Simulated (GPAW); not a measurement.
**GeSe (Pnma): G0W0 on several meshes in GPAW**

How does the mesh move the gap of GeSe (Pnma)?

Calculated with GPAW 26.7.0; PBE and many-body steps on it, plane waves.

The database entry behind the starting cell differs from later determinations by our own check (about 0.3 % short), so it need not match the best structure at ambient conditions.

## Step 1: Set-up

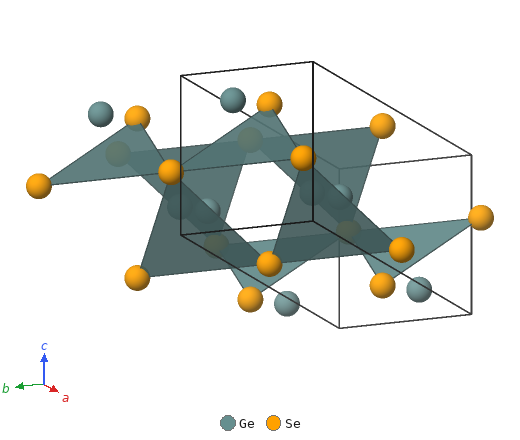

The starting structure, seen from a free direction (germanium teal, selenium orange). 1×2×1 cells are drawn. Some periodic images of atoms are drawn too.

As a file:

```
Ge Se
1.0
    10.79000    0.00000    0.00000
     0.00000    3.82000    0.00000
     0.00000    0.00000    4.38000
Ge Se
4 4
Cartesian
  1.3056 2.8650 3.9157
  6.7006 2.8650 2.6543
  4.0894 0.9550 1.7257
  9.4844 0.9550 0.4643
  9.1931 2.8650 2.1769
  3.7981 2.8650 0.0131
  6.9919 0.9550 4.3669
  1.5969 0.9550 2.2031
```

The cell and positions come from the Crystallography Open Database and are kept as given unless a step says otherwise.

## Step 2: Empty states on the mesh, 2×4×4 mesh, 419 bands

This step: GPAW 26.7.0; DFT, PBE, plane waves, PAW.

The sums over transitions need many empty states on a uniform mesh; this step solves for them.

Contents of run.py:

```python
import json
import numpy as np
from gpaw.mpi import world
from gpaw import GPAW

calc = GPAW('gs.gpw').fixed_density(kpts={'size': (2, 4, 4), 'gamma': True},
    parallel={'domain': 1, 'band': 1},
    txt='nscf.txt')
calc.diagonalize_full_hamiltonian(nbands=419)
calc.write('full.gpw', mode='all')
res = {}
kpts = calc.get_ibz_k_points()
res['kpts'] = kpts
res['eigenvalues'] = [calc.get_eigenvalues(kpt=k) for k in range(len(kpts))]
res['n_electrons'] = calc.get_number_of_electrons()

if world.rank == 0:
    with open('result.json', 'w') as f:
        json.dump(res, f, default=lambda x: x.tolist())
```

On the command line:

```bash
$ mpirun -n 8 gpaw python run.py
```

Numbers of over 12 decimals in the logs are rounded to 6 here.

The program printed:

```text
Diagonalizing LCAO Hamiltonian
Converting LCAO to pw mode
convergence criteria:
- Maximum integral of absolute [eigenst]ate change: 4e-08 eV^2 / valence electron
maximum number of iterations: 100

SCF iterations
|iter     |     time |      energy | eigst |  dens |
|iter:   1|  |             | +0.04 |       |
|iter:   2|  |             | -1.54 |       |
|iter:   3|  |             | -2.45 |       |
[...]
|iter:  11|  |             | -6.74 |       |
|iter:  12|  |             | -7.21 |       |
|iter:  13|  |             | -7.54c|       |
SCF steps: 13
  __  _  _
 | _ |_)|_||  |
 |__||  | ||/\| - 26.7.0

Input parameters:
  mode=PW(ecut=450.000000),
  convergence={'density': 1e-06, 'bands': -3},
  gpts=array([54, 20, 24]),
  kpts=MonkhorstPack(size=(2, 4, 4), gamma=True),
  maxiter=100,
  nbands=30,
  occupations=Occupations(name='fermi-dirac', width=0.001, fixmagmom=False),
  parallel={'domain': 1, 'band': 1},
  xc=XC(name='PBE')
Matrix size: 3923x3923
# Writing to full.gpw (mode='all')
  [... matrices ...]

timing:  # [seconds]
  Total: 123.505  # ━━━━━━━━━━━━━━━━━━━━━━━━━━━━━━━━━━━━━━━━━━━━━━━━━━━━━━━━━
```

Run time: 2.2 min. Hardware: 8 MPI ranks of Intel Xeon Platinum 8259CL at 2.50GHz (Skylake/Cascade Lake), shared host; peak memory 11 GiB; 18 min of CPU time.

Numbers from this step:

```yaml
gap: 0.7203 eV
k_of_the_valence_top: 0, 0, 0
k_of_the_conduction_bottom: 0, 0, 0
least_direct_gap: 0.7203 eV
k_points_computed: 20
lowest_point_of_the_top_converged_band_above_the_valence_top: 87.1071 eV
```

On this mesh the gap is 0.720 eV.

## Step 3: 2×4×4

G0W0 replaces the xc potential by the self-energy, built once from these orbitals. Only a window of levels is corrected, while the sums run over the empty bands that the input names.

This step: G0W0 on PBE, plane waves, PAW.

Contents of run.py:

```python
import json
import numpy as np
from gpaw.mpi import world
from gpaw.response.g0w0 import G0W0

gw = G0W0('full.gpw',
    filename='gw',
    kpts=[0],
    bands=(18, 22),
    ecut=60,
    nbands=190,
    integrate_gamma='WS',
    ppa=True)
gw.calculate()
res = {mode: {k: v for k, v in r.items() if k != 'sigma_eskwn'}
       for mode, r in gw.all_results.items()}

if world.rank == 0:
    with open('result.json', 'w') as f:
        json.dump(res, f, default=lambda x: x.tolist())
```

On the command line:

```bash
$ mpirun -n 8 gpaw python run.py
```

The program printed:

```text
Using integrator: PointIntegrator
FrequencyGridDescriptor(from 0.000+0.000j to 0.000+27.211j eV, 2 points)
Nonperiodic BCs:  [False False False]
Using integrator: PointIntegrator
FrequencyGridDescriptor(from 0.000+0.000j to 0.000+27.211j eV, 2 points)
Nonperiodic BCs:  [False False False]
  ___  _ _ _
 |   || | | |
 | | || | | |
 |__ ||_____|
 |___|

BZ k-points: Symmetries present (total): 2

  [... matrices ...]
32 k-points: 2 x 4 x 4 Monkhorst-Pack grid + [1/4,1/8,1/8]
20 k-points in the irreducible part of the Brillouin zone
       k-points in crystal coordinates                weights
   0:     0.00000000    0.00000000    0.00000000          1/32
   1:     0.00000000    0.00000000    0.25000000          2/32
   2:     0.00000000    0.00000000    0.50000000          1/32
   3:     0.00000000    0.25000000   -0.25000000          2/32
   4:     0.00000000    0.25000000    0.00000000          2/32
   5:     0.00000000    0.25000000    0.25000000          2/32
   6:     0.00000000    0.25000000    0.50000000          2/32
   7:     0.00000000    0.50000000    0.00000000          1/32
   8:     0.00000000    0.50000000    0.25000000          2/32
   9:     0.00000000    0.50000000    0.50000000          1/32
          ...
  19:     0.50000000    0.50000000    0.50000000          1/32

Distributing spins, k-points and bands (1 x 1 x 4) over 8 processes
Number of blocks: 1

Quasi particle states:
k-points (IBZ indices): [0]
Band range: (18, 22)
  [... matrices ...]
Computational parameters:
Plane wave cut-off: 60 eV
Number of bands: 190
Coulomb cutoff: None
Broadening: 0.1 eV

fxc modes: GW
Kernel: RPA
Using Godby-Needs plasmon-pole approximation:
  Fitting energy: i*E0, E0 = 1.000 Hartree
Summing all q:

Calculating screened Coulomb potential
No Coulomb truncation
FrequencyGridDescriptor(from 0.000+0.000j to 0.000+27.211j eV, 2 points)
Removing empty qpoint cache files...

Calculating chi0 body with:
    Ground state adapter containing:
    Number of spins: 1
    Number of kpoints: 32
    Number of irreducible kpoints: 20
    Number of completely occupied states: 20
    Number of partially occupied states: 20
    Occupied states memory: 7.91015625 M / cpu

    Linear response parametrization:
    q_c: [0.0, 0.0, 0.0]
    Number of frequency points: 2
    Planewave cutoff: 60.0
    Number of bands: 190
    Number of planewaves: 189
    Broadening (eta): 1e-06
    comm.size: 8
    kncomm.size: 8
    blockcomm.size: 1

    Memory estimate of potentially large arrays:
        chi0_wGG: 1.090118 M / cpu
Integrating chi0 body.

Symmetries of q_c:
    Direct symmetries (Uq -> q): 2
    Indirect symmetries (TUq -> q): 0
In total 2 allowed symmetries.

  [... matrices ...]
20 groups of equivalent kpoints. 37.5% reduction.

Integral kind: response function
Integrating chi0 head and wings.

Symmetries of q_c:
    Direct symmetries (Uq -> q): 2
    Indirect symmetries (TUq -> q): 0
In total 2 allowed symmetries.

  [... matrices ...]
20 groups of equivalent kpoints. 37.5% reduction.

Integral kind: response function wings

Calculating chi0 body with:
    Ground state adapter containing:
    Number of spins: 1
    Number of kpoints: 32
    Number of irreducible kpoints: 20
    Number of completely occupied states: 20
    Number of partially occupied states: 20
    Occupied states memory: 7.91015625 M / cpu

    Linear response parametrization:
[... the further q-points ...]

Results:
f:      Occupation numbers
eps:     KS-eigenvalues [eV]
vxc:     KS vxc [eV]
exx:     Exact exchange [eV]
sigma:   Self-energies [eV]
dsigma:  Self-energy derivatives
Z:       Renormalization factors
qp:      QP-energies [eV]

k-point 0 (0): (0.000, 0.000, 0.000)                GW
band       f     eps     vxc     exx   sigma  dsigma       Z      qp
                                                                   GW
  18   1.000   5.306 -14.302 -16.187   1.794  -0.287   0.777   5.236
  19   1.000   6.042 -15.063 -16.396   1.415  -0.280   0.781   6.106
  20   0.000   6.763 -12.058  -8.660  -3.030  -0.261   0.793   7.055
  21   0.000   8.770 -11.814  -7.857  -3.647  -0.264   0.791   9.015
```

Wall time 2.4 min (8 MPI ranks); peak memory 3.2 GiB.

This step gave:

```yaml
g0w0_gap_on_the_points_computed: 0.9491 eV
least_direct_g0w0_gap_on_the_computed_points: 0.9491 eV
z_at_the_valence_top: 0.7813
z_at_the_conduction_bottom: 0.7928
starting_gap_on_the_mesh: 0.7203 eV
k_of_the_valence_top: 0, 0, 0
k_of_the_conduction_bottom: 0, 0, 0
```

The gap on the mesh goes from 0.72 eV to 0.95 eV, a correction of +0.23 eV.

## Step 4: Empty states on the mesh, 1×2×2 mesh, 200 bands

This step: DFT, PBE, plane waves, PAW.

Contents of run.py:

```python
import json
import numpy as np
from gpaw.mpi import world
from gpaw import GPAW

calc = GPAW('gs.gpw').fixed_density(kpts={'size': (1, 2, 2), 'gamma': True},
    nbands=233,
    convergence={'bands': 200},
    txt='nscf.txt')
calc.write('full.gpw', mode='all')
res = {}
kpts = calc.get_ibz_k_points()
res['kpts'] = kpts
res['eigenvalues'] = [calc.get_eigenvalues(kpt=k) for k in range(len(kpts))]
res['n_electrons'] = calc.get_number_of_electrons()

if world.rank == 0:
    with open('result.json', 'w') as f:
        json.dump(res, f, default=lambda x: x.tolist())
```

On the command line:

```bash
$ mpirun -n 8 gpaw python run.py
```

The program printed:

```text
Diagonalizing LCAO Hamiltonian
Converting LCAO to pw mode
convergence criteria:
- Maximum integral of absolute [eigenst]ate change: 4e-08 eV^2 / valence electron
maximum number of iterations: 100

SCF iterations
|iter     |     time |      energy | eigst |  dens |
|iter:   1|  |             | +4.09 |       |
|iter:   2|  |             | +2.89 |       |
|iter:   3|  |             | +1.81 |       |
[...]
|iter:  14|  |             | -6.70 |       |
|iter:  15|  |             | -7.32 |       |
|iter:  16|  |             | -7.55c|       |
SCF steps: 16
  __  _  _
 | _ |_)|_||  |
 |__||  | ||/\| - 26.7.0

Input parameters:
  mode=PW(ecut=450.000000),
  convergence={'bands': 200},
  gpts=array([54, 20, 24]),
  kpts=MonkhorstPack(size=(1, 2, 2), gamma=True),
  maxiter=100,
  nbands=233,
  occupations=Occupations(name='fermi-dirac', width=0.001, fixmagmom=False),
  parallel={},
  xc=XC(name='PBE')
# Writing to full.gpw (mode='all')
  [... matrices ...]

timing:  # [seconds]
  Total: 0.111  # ━━━━━━━━━━━━━━━━━━━━━━━━━━━━━━━━━━━━━━━━━━━━━━━━━━━━━━━━━━━
```

Wall time 19 s (8 MPI ranks); peak memory 1.7 GiB.

Numbers from this step:

```
gap                                                           : 0.7203 eV
k of the valence top                                          : 0, 0, 0
k of the conduction bottom                                    : 0, 0, 0
least direct gap                                              : 0.7203 eV
k points computed                                             : 4
lowest point of the top converged band, above the valence top : 48.64 eV
```

On this mesh the gap is 0.720 eV.

## Step 5: 1×2×2

This step: G0W0 on PBE, plane waves, PAW.

Contents of run.py:

```python
import json
import numpy as np
from gpaw.mpi import world
from gpaw.response.g0w0 import G0W0

gw = G0W0('full.gpw',
    filename='gw',
    kpts=[0],
    bands=(18, 22),
    ecut=60,
    nbands=190,
    integrate_gamma='WS',
    ppa=True)
gw.calculate()
res = {mode: {k: v for k, v in r.items() if k != 'sigma_eskwn'}
       for mode, r in gw.all_results.items()}

if world.rank == 0:
    with open('result.json', 'w') as f:
        json.dump(res, f, default=lambda x: x.tolist())
```

On the command line:

```bash
$ mpirun -n 8 gpaw python run.py
```

The program printed:

```text
Using integrator: PointIntegrator
FrequencyGridDescriptor(from 0.000+0.000j to 0.000+27.211j eV, 2 points)
Nonperiodic BCs:  [False False False]
Using integrator: PointIntegrator
FrequencyGridDescriptor(from 0.000+0.000j to 0.000+27.211j eV, 2 points)
Nonperiodic BCs:  [False False False]
  ___  _ _ _
 |   || | | |
 | | || | | |
 |__ ||_____|
 |___|

BZ k-points: Symmetries present (total): 2

  [... matrices ...]
4 k-points: 1 x 2 x 2 Monkhorst-Pack grid + [0.000000,1/4,1/4]
4 k-points in the irreducible part of the Brillouin zone
       k-points in crystal coordinates                weights
   0:     0.00000000    0.00000000    0.00000000          1/4
   1:     0.00000000    0.00000000    0.50000000          1/4
   2:     0.00000000    0.50000000    0.00000000          1/4
   3:     0.00000000    0.50000000    0.50000000          1/4

Distributing spins, k-points and bands (1 x 1 x 4) over 8 processes
Number of blocks: 1

Quasi particle states:
k-points (IBZ indices): [0]
Band range: (18, 22)
  [... matrices ...]
Computational parameters:
Plane wave cut-off: 60 eV
Number of bands: 190
Coulomb cutoff: None
Broadening: 0.1 eV

fxc modes: GW
Kernel: RPA
Using Godby-Needs plasmon-pole approximation:
  Fitting energy: i*E0, E0 = 1.000 Hartree
Summing all q:

Calculating screened Coulomb potential
No Coulomb truncation
FrequencyGridDescriptor(from 0.000+0.000j to 0.000+27.211j eV, 2 points)
Removing empty qpoint cache files...

Calculating chi0 body with:
    Ground state adapter containing:
    Number of spins: 1
    Number of kpoints: 4
    Number of irreducible kpoints: 4
    Number of completely occupied states: 20
    Number of partially occupied states: 20
    Occupied states memory: 7.91015625 M / cpu

    Linear response parametrization:
    q_c: [0.0, 0.0, 0.0]
    Number of frequency points: 2
    Planewave cutoff: 60.0
    Number of bands: 190
    Number of planewaves: 189
    Broadening (eta): 1e-06
    comm.size: 8
    kncomm.size: 8
    blockcomm.size: 1

    Memory estimate of potentially large arrays:
        chi0_wGG: 1.090118 M / cpu
Integrating chi0 body.

Symmetries of q_c:
    Direct symmetries (Uq -> q): 2
    Indirect symmetries (TUq -> q): 0
In total 2 allowed symmetries.

  [... matrices ...]
4 groups of equivalent kpoints. 0.0% reduction.

Integral kind: response function
Integrating chi0 head and wings.

Symmetries of q_c:
    Direct symmetries (Uq -> q): 2
    Indirect symmetries (TUq -> q): 0
In total 2 allowed symmetries.

  [... matrices ...]
4 groups of equivalent kpoints. 0.0% reduction.

Integral kind: response function wings

Calculating chi0 body with:
    Ground state adapter containing:
    Number of spins: 1
    Number of kpoints: 4
    Number of irreducible kpoints: 4
    Number of completely occupied states: 20
    Number of partially occupied states: 20
    Occupied states memory: 7.91015625 M / cpu

    Linear response parametrization:
[... the further q-points ...]

Results:
f:      Occupation numbers
eps:     KS-eigenvalues [eV]
vxc:     KS vxc [eV]
exx:     Exact exchange [eV]
sigma:   Self-energies [eV]
dsigma:  Self-energy derivatives
Z:       Renormalization factors
qp:      QP-energies [eV]

k-point 0 (0): (0.000, 0.000, 0.000)                GW
band       f     eps     vxc     exx   sigma  dsigma       Z      qp
                                                                   GW
  18   1.000   5.306 -14.302 -16.286   1.908  -0.288   0.777   5.247
  19   1.000   6.042 -15.063 -16.649   1.666  -0.284   0.779   6.104
  20   0.000   6.763 -12.058  -8.190  -3.475  -0.267   0.789   7.073
  21   0.000   8.770 -11.814  -7.768  -3.823  -0.273   0.785   8.946
```

Wall time 16 s (8 MPI ranks); peak memory 2.2 GiB; 2 min of CPU time.

Numbers from this step:

```yaml
g0w0_gap_on_the_points_computed: 0.9683 eV
least_direct_g0w0_gap_on_the_computed_points: 0.9683 eV
z_at_the_valence_top: 0.7790
z_at_the_conduction_bottom: 0.7895
starting_gap_on_the_mesh: 0.7203 eV
k_of_the_valence_top: 0, 0, 0
k_of_the_conduction_bottom: 0, 0, 0
```

Against G0W0 in GPAW (2×4×4 mesh, 190 bands, screening to 60 eV, Godby-Needs plasmon pole), the gap moves by +0.019 eV.

## Step 6: Side by side

Times are wall times on 8 MPI ranks of Intel Xeon Platinum 8259CL at 2.50GHz (Skylake/Cascade Lake), shared host, good to a factor of about two.

```csv
run,mesh,bands,screening cutoff (eV),DFT gap (eV),gap on the mesh (eV),direct (eV),time
2×4×4,2×4×4,190,60,0.720,0.949,0.949,2.4 min
1×2×2,1×2×2,190,60,0.720,0.968,0.968,16 s
```

## Step 7: Summary of results

- 2×4×4: 0.949 eV
- 1×2×2: 0.968 eV
- known limits: not at the basis limit; no spin-orbit coupling; coarse k mesh

What this shows: 1×2×2: +0.019 eV against 2×4×4. Bands and cutoff are finite, so the gap is not at the basis limit. The miss can reach some tenths of an eV and take either sign; the mesh is an error of its own. These stock PAW sets were not made for GW; the filled d or f shell of Ge and Se lies in the frozen core, which bears on start and correction. In the G0W0 runs levels were corrected at 1 k point alone, so a gap called «on the mesh» is the least over those, and an edge elsewhere would be missed. A denser mesh or path gives a starting gap of 0.63 eV: the GW mesh misses a band edge, so its gaps are not the fundamental one. The 2×4×4 mesh is coarse for this cell, which bears on the long-range parts of exchange and screening. Mesh or cutoff lie under what a gap needs, so these runs test behaviour and cost; their gaps are not to be quoted. The many-body steps are scalar-relativistic: spin-orbit coupling is not in them.

[Paths, hosts, dates, memory and timing lines, banners, echoed tables and standing remarks are left out of the program output.]

[Logs are printed without paths, hosts, clocks, repeated set-up lines and the standing remarks that a program may print on its own settings, such as how far it seeks lower states.]

[Runs of the session that timed out or met a known fault of the program may be left out.]

[Hosts, paths, dates, database ids (printed as entryN), source tags and the programs' standing remarks are cut or masked in the printed files.]
